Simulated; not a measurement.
# Al₂O₃: vibrational heat capacity

Corundum (Al₂O₃) in the trigonal space group R3̄c, with a = 4.808 Å and c = 13.121 Å. The phonons behind the curve were computed with PBE from force constants that density-functional perturbation theory gave on 2 × 2 × 2 wavevectors, at the computed lattice constants.

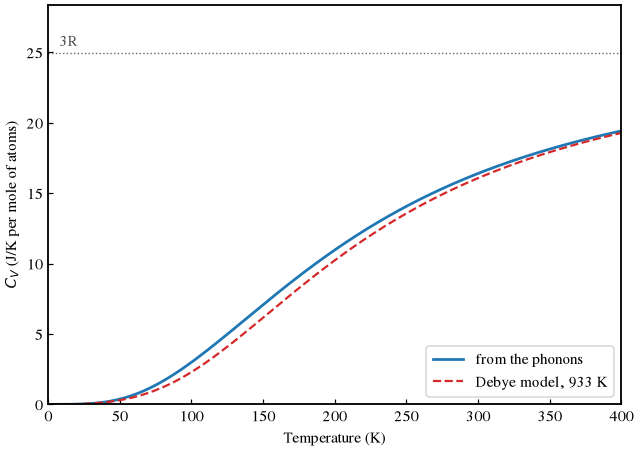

At 300 K the heat capacity is 16.4 J/K per mole of atoms, 66 % of the classical 3R = 24.9. It passes half of the classical value at 223 K. The highest phonon frequency is 863 cm⁻¹, which corresponds to 1241 K: far below that temperature the stiffest modes are hardly excited. The dashed line is a Debye model with 933 K, taken from the second moment of the spectrum. It departs most near 142 K, where it is 0.9 J/K lower than the sum over the computed modes. The calculation is harmonic and at constant volume, so a measured heat capacity at constant pressure lies somewhat higher at high temperature.

The run (DFPT phonons, PBE, Al2O3, 10 atoms, k-mesh 6×6×6, cutoff 420 eV, q-mesh 2×2×2) took 3.2 min on 4 threads of Arm Neoverse V1, shared host.
